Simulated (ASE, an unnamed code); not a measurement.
**What do other settings change for P6_3/mmc (COD entry) MoS2, displaced supercell (54 atoms)?**

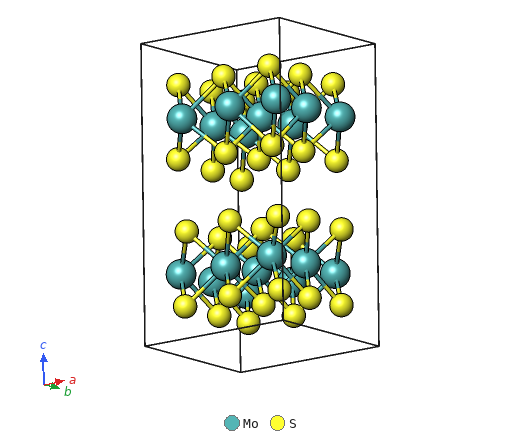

The cell (molybdenum teal, sulfur yellow).

The cell holds 54 atoms: 18 Mo and 36 S. Its edges and angles: a = 9.507 Å, b = 9.507 Å, c = 12.324 Å, α = 90.0°, β = 90.0°, γ = 120.0°. It derives from MoS2 (P6_3/mmc, COD entry), repeated 3×3×1. P6_3/mmc (COD entry) MoS2 (cell 3.169, 3.169, 12.32, 90, 90, 120), 3 x 3 x 1 conventional cells; every coordinate displaced by a Gaussian of 0.05 Å.

Geometry: as built.

Reference run: Kohn-Sham DFT, PBE, PAW (set soft_2), plane waves (unnamed code), cutoff 420 eV, k-mesh 2×2×1, gaussian smearing of 0.05 eV.

| Quantity | Value |
| --- | --- |
| r.m.s. force component | 1.108 eV/Å |
| pressure | 4.608 GPa |
| gap (highest filled to lowest empty level) | 0.785 eV |
| SCF cycles | 11 |
| time | 48 s on 4 threads of Arm Neoverse V2, shared host |

Variants, in no order:
A. support functions medium
B. support functions medium, spacing 0.284 Å (grid laid 0.264 Å)
C. support functions medium, spacing 0.321 Å (grid laid 0.317 Å)
D. support functions medium, spacing 0.444 Å (grid laid 0.411 Å)
E. support functions medium, spacing 0.37 Å (grid laid 0.342 Å)

The database entry behind the starting cell differs from later determinations by our own check (about 0.3 % long), so it need not match the best structure at ambient conditions.

Q: Order the variants from the smallest to the largest r.m.s. change of the forces.

A, B, C, E, D.

```tsv
variant	Δ force, r.m.s. (meV/Å)	share of r.m.s. force (%)
A. support functions medium	0.884	0.0797
B. support functions medium, spacing 0.284 Å (grid laid 0.264 Å)	1.41	0.128
C. support functions medium, spacing 0.321 Å (grid laid 0.317 Å)	5.73	0.517
E. support functions medium, spacing 0.37 Å (grid laid 0.342 Å)	21.6	1.95
D. support functions medium, spacing 0.444 Å (grid laid 0.411 Å)	114	10.3
```

The main run has no spin polarisation, so moments on Mo can't form in it, and no Hubbard term.

[Logs are printed without paths, hosts, clocks, repeated set-up lines and the standing remarks that a program may print on its own settings, such as how far it seeks lower states.]

[Hosts, paths, dates, database ids (printed as entryN), source tags and the programs' standing remarks are cut or masked in the printed files.]
